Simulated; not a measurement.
# ZrHg₃: a superstructure and its bands

ZrHg₃, cubic, space group Pm3̄m (No. 221), with a = 4.365 Å. The primitive cell is four times as large as that of a simpler lattice with one atom a cell, if the elements that take turns on its sites are counted as one. Each dot is a state; its area is the share of a small-cell state that it holds at that k. Calculated with the r²SCAN functional (a plane-wave cutoff of 500 eV and 8 × 8 × 8 k-points). Zero is the Fermi level. Labels are those of the small cell's zone, taken as ideal.

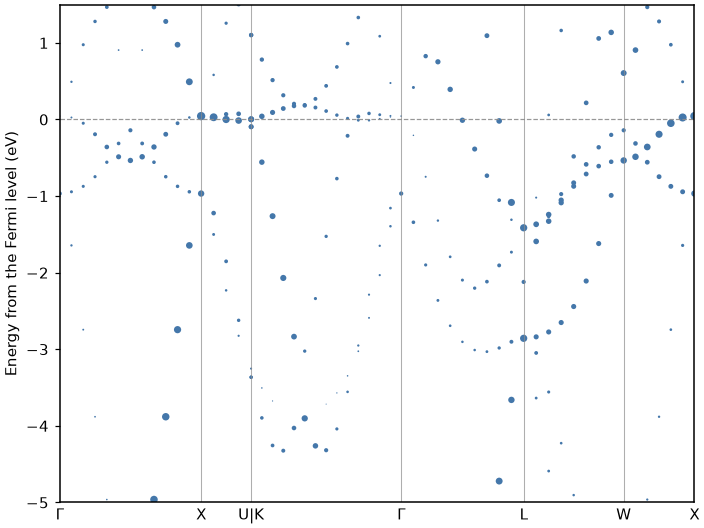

Levels that hold at least 0.8 of a state, those at one energy counted together, carry 4 % of the filled weight down to −5.0 eV, fragments under one half 67 %. Levels that share a state thus hold most of the filled weight in this range. Deeper bands aren't counted, and may be mixed less or more.

Spin–orbit coupling is left out; it splits the Hg 5d level in two, over 1 eV apart.

Run time: 7.1 s on 4 threads of Intel Xeon 6975P-C (Granite Rapids), shared host (SCF, states at listed k-points, bands and DOS, r2SCAN, ZrHg3, 4 atoms, k-mesh 8×8×8, cutoff 500 eV, dense mesh 12×12×12).
